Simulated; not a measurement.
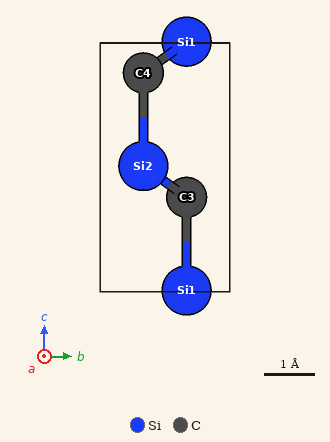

*The structure as given in the input (ball-and-stick view of the cell of the calculation, along the a axis; atoms are numbered from 1 in the order of the input).*

**Run report: SiC, single-point calculation**

System: SiC (4 atoms in the cell).
Method: DFT, LDA, all-electron LAPW, scalar-relativistic; levels at fixed fractional wave vectors of a strained or displaced cell, no spin polarisation.

The structure derives from an entry of the Crystallography Open Database. It belongs to a series of runs on one base structure; here: film at in-plane strain -0.01. Figures and captions count atoms from 1; the log counts them from 0 in places.

### The program's output
```
LAPW: plane waves up to 10.185 Å⁻¹, error target 5.0e-4 eV per atom; small_component_spin mean_spin; C in spheres of 0.869 Å, 6 of its electrons in bands, Dirac shells []; Si in spheres of 0.989 Å, 12 of its electrons in bands, Dirac shells [] (how accurate: hamiltonian.pseudopotentials.lapw.basis_error, Limitations)
Engine: dft, x86_64-unknown-linux-gnu
Pseudopotentials: kind: all_electron
Pseudopotential: Si, LAPW, valence charge 12, lapw/all_electron/scalar/gaussian/Si, Koelling and Harmon's equation, gaussian nucleus
Pseudopotential: C, LAPW, valence charge 6, lapw/all_electron/scalar/gaussian/C, Koelling and Harmon's equation, gaussian nucleus
Functional definition: SPW92
  exchange = slater_x
  correlation = pw_c
davidson cushion auto → on  (no smearing: the cushion is to keep the highest requested band from converging to the state above it; pin scf.eigensolver.cushion to override)
Crystal: 4 atoms, lattice volume = 39.856 Å³
Basis set: ecut = 395.24434448332295 eV, 701 PW (Γ), exchange–correlation at level 2
Bands: 22, of which v1, the nominal top of the filled ones, is band 18 counted from 1 (17 counted from 0)
Symmetry: 12 space group operations
Space group: P63mc (ITA 186), of the structure as read, at distance tolerance 3.4e-5 Å
k-points: 30 of 256 (time reversal used)
Non-local potential: Si, projectors of the file, none
Non-local potential: C, projectors of the file, none
Initial density: superposition of atomic densities (chi_scale 0.1, normalization cell, long waves kept (reshape's long-wave potential 0.00 eV rms))
Initial wavefunctions: plane waves of lowest kinetic energy (no species holds an atomic orbital)
Functional: x = slater, c = lda
iter 1 solved again at ethr=2.94e-2 eV; its pass at ethr=1.00e-1 eV (dr2=1.06e1 eV) is discarded
SCF iter   1: F=—  HF=-17793.626400 eV  |F-HF|=—  |Δ(HF+E_count)|=         —  Δρ=1.51e-1  dr2=1.06e1  ethr=2.94e-2  ⟨swp⟩=2.0  Hψ=4632  notcnv=0
preconditioner: auto → none  [insulator: Δε(μ)=4.830 eV  Ē_g=13.157 eV  n_scr=10 (ndim 8)  ℏωp=23.5 eV  f_vac=0.000  ε∞_Penn≈4.2]
iter 2 solved again at ethr=1.11e-3 eV; its pass at ethr=2.94e-2 eV (dr2=4.01e-1 eV) is discarded
SCF iter   2: F=—  HF=-17789.647209 eV  |F-HF|=—  |Δ(HF+E_count)|=    3.98e0  Δρ=3.95e-2  dr2=4.03e-1  ethr=1.11e-3  ⟨swp⟩=2.1  Hψ=3483  notcnv=0
SCF iter   3: F=—  HF=-17789.395933 eV  |F-HF|=—  |Δ(HF+E_count)|=         —  Δρ=1.66e-2  dr2=6.71e-2  ethr=1.11e-3  ⟨swp⟩=3.1  Hψ=2021  notcnv=0
the basis was enlarged: its passes take 160.3 KiB over the memory plan, 1 of 1 planned eigensolver slots
SCF iter   4: F=—  HF=-17789.373743 eV  |F-HF|=—  |Δ(HF+E_count)|=   2.22e-2  Δρ=1.09e-3  dr2=2.91e-4  ethr=1.86e-4  ⟨swp⟩=2.0  Hψ=1770  notcnv=0
SCF iter   5: F=—  HF=-17789.373697 eV  |F-HF|=—  |Δ(HF+E_count)|=   4.59e-5  Δρ=1.58e-4  dr2=5.12e-6  ethr=8.09e-7  ⟨swp⟩=3.6  Hψ=2116  notcnv=0
SCF iter   6: F=—  HF=-17789.373697 eV  |F-HF|=—  |Δ(HF+E_count)|=   3.36e-7  Δρ=4.34e-5  dr2=3.94e-7  ethr=1.42e-8  ⟨swp⟩=3.0  Hψ=1935  notcnv=0
SCF iter   7: F=—  HF=-17789.373697 eV  |F-HF|=—  |Δ(HF+E_count)|=   1.56e-7  Δρ=1.51e-6  dr2=6.68e-10  ethr=1.09e-9  ⟨swp⟩=3.0  Hψ=1990  notcnv=0
SCF iter   8: F=-17789.373697 eV  HF=-17789.373697 eV  |F-HF|=7.28e-12  |Δ(HF+E_count)|=  9.97e-10  Δρ=2.94e-7  dr2=1.76e-11  ethr=3.99e-12 (applied; sched 1.85e-12)  ⟨swp⟩=3.2  Hψ=2114  notcnv=0
SCF 1 converged in 8 iterations: F = -17789.373697 eV  dr2 = 1.76e-11
NSCF: frozen V_eff on 9 k-points
SCF converged after 8 iterations
Free energy (F): -17789.373697 eV
Harris-Foulkes:  -17789.373697 eV  (|F-HF|=7.28e-12)
Internal energy: -17789.373697 eV  (E = F + TS)
E sigma→0 (E₀):  -17789.373697 eV
Fermi energy:    11.243476 eV
--- Per-component energies (eV) ---
  E_band       = -2334.716448
  E_kinetic    = 17808.981069
  E_xc         = -1363.757194
  E_electrostatic = -34234.597572  (all electrons and nuclei)
  E_smearing   = -0.000000  (= −TS)
  E_closure    = 0.000000  (closes the sum)
  E_atoms      = -17756.081694  (free atoms, spherical and without spin; not in F)
  Σ components = -17789.373697   (vs F -17789.373697, Δ=0.00e0)
  Basis errors (estimates in eV, not in F): energy 2.8e-4 per atom: plane waves 2.5e-4 (1.6e-4 summed), levels above the bands 0.0e0, relativity 6.5e-9, radial functions 2.3e-5, core shells 1.1e-12; eigenvalues (radial functions only) 1.2e-6; not estimated: angular momenta, meshes, grids; target (lapw.basis_error) 5.0e-4; muffin-tin radii C 0.869 Å, Si 0.989 Å
--- Forces (eV/Å), atoms counted from 1 ---
  atom   1  Si    -0.00000000    -0.00000000    -0.00026022
  atom   2  Si     0.00000000     0.00000000    -0.00026022
  atom   3  C      0.00000000    -0.00000000     0.00026109
  atom   4  C      0.00000000     0.00000000     0.00026109
  max |Σ_I F_I| component: 1.74e-6 eV/Å
--- Stress (GPa, compression-positive) ---
        6.473013      -0.000000       0.000000
       -0.000000       6.473013       0.000000
        0.000000       0.000000      -0.035029
  P = ⅓ Tr σ = 4.3037 GPa (43.037 kbar)
--- Band table (eV; the first three rows and the last of 30) ---
  k-point 0: bands = ["-249.4682", "-249.4682", "-121.0176", "-121.0175", "-77.8666", "-77.8647", "-77.8604", "-77.8604", "-77.8601", "-77.8601", "-4.5737", "-0.9113", "2.2329", "9.9646", "9.9646", "10.9983", "11.2435", "11.2435", "16.4783", "17.5604", "18.0926", "18.0926"]
  k-point 1: bands = ["-249.4682", "-249.4682", "-121.0176", "-121.0175", "-77.8663", "-77.8650", "-77.8604", "-77.8604", "-77.8601", "-77.8601", "-4.2652", "-1.9769", "3.7975", "9.4728", "10.1287", "10.1287", "11.0299", "11.0299", "16.7438", "18.2057", "18.2057", "18.4058"]
  k-point 2: bands = ["-249.4682", "-249.4682", "-121.0175", "-121.0175", "-77.8656", "-77.8656", "-77.8602", "-77.8602", "-77.8602", "-77.8602", "-3.3614", "-3.3614", "6.5983", "6.5983", "10.5546", "10.5546", "10.5546", "10.5546", "17.4977", "17.4977", "18.7565", "18.7565"]
  k-point 29: bands = ["-249.4682", "-249.4682", "-121.0174", "-121.0174", "-77.8655", "-77.8655", "-77.8616", "-77.8616", "-77.8612", "-77.8612", "0.3543", "0.3543", "3.2734", "3.2734", "5.7939", "5.7939", "9.3136", "9.3136", "15.9671", "15.9671", "17.5149", "17.5149"]
```

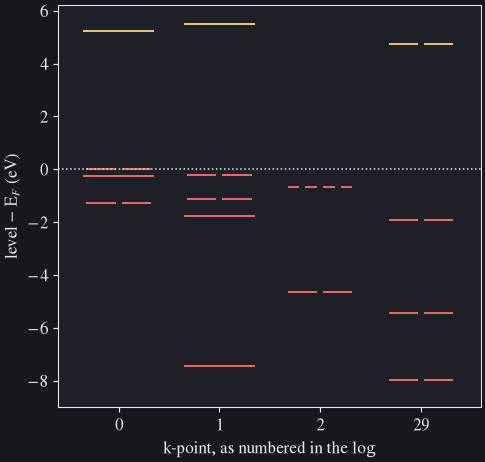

*Kohn–Sham levels near the Fermi level (dotted) at the few k-points that the log prints; levels within 0.02 eV of each other stand side by side.*

Among these points the highest filled and lowest empty levels are 4.72 eV apart; the gap on the full mesh, 2.27 eV, has an edge at a point that isn't printed.

This output came from the following input.

### The input
```yaml
crystal:
  lattice:
    - [3.02579824151, 0.0, 0.0]
    - [-1.51289912076, 2.62041814388, 0.0]
    - [0.0, 0.0, 5.02670974127]
  atoms:
    - { symbol: Si, position: [0.333333333333, 0.666666666667, 0.005306207599] }
    - { symbol: Si, position: [0.666666666667, 0.333333333333, 0.505306207599] }
    - { symbol: C, position: [0.333333333333, 0.666666666667, 0.379693792401] }
    - { symbol: C, position: [0.666666666667, 0.333333333333, 0.879693792401] }
kpoints:
  mp_grid: { grid: [8, 8, 4] }
scf:
  occupations: { method: fixed }
  convergence: { dr2_threshold: 1.0e-10 }
hamiltonian:
  xc: lda
  pseudopotentials: { kind: all_electron, lapw: { basis_error: 0.0005 } }
output:
  forces: true
  stress: true
  eigenstates:
    kpoints:
      - [0.0, 0.0, 0.0]
      - [-0.666666667, 0.333333333, 0.0]
      - [0.5, -0.5, 0.0]
      - [0.0, 0.5, 0.0]
      - [0.5, 0.0, 0.0]
      - [0.0, 0.0, -0.5]
      - [-0.5, 0.0, -0.5]
      - [-0.5, 0.5, -0.5]
      - [0.0, -0.5, -0.5]
  eigenvalues: true
```

Launch command:
```bash
dft run input.yaml --threads 1 --pin off --max-ram 3072MiB --backend cpu --events-out ev --progress --plain --runs-dir out
```

### Summary

| quantity | value |
| --- | --- |
| outcome | converged |
| space group (tolerance 0.01 Å) | P6₃mc (186) |
| electrons in bands (core shells apart) | 36 |
| free energy | −17789.3737 eV |
| Fermi energy | 11.243 eV |
| gap on the k-point mesh | 2.27 eV |
| pressure | 4.30 GPa |
| largest force (length of the vector) | under 0.001 eV/Å |
| hardware | 1 thread of Intel Xeon (Granite Rapids), 64 GiB of memory available, shared host |
| wall time | 13 s |
| peak memory | 0.35 GiB |
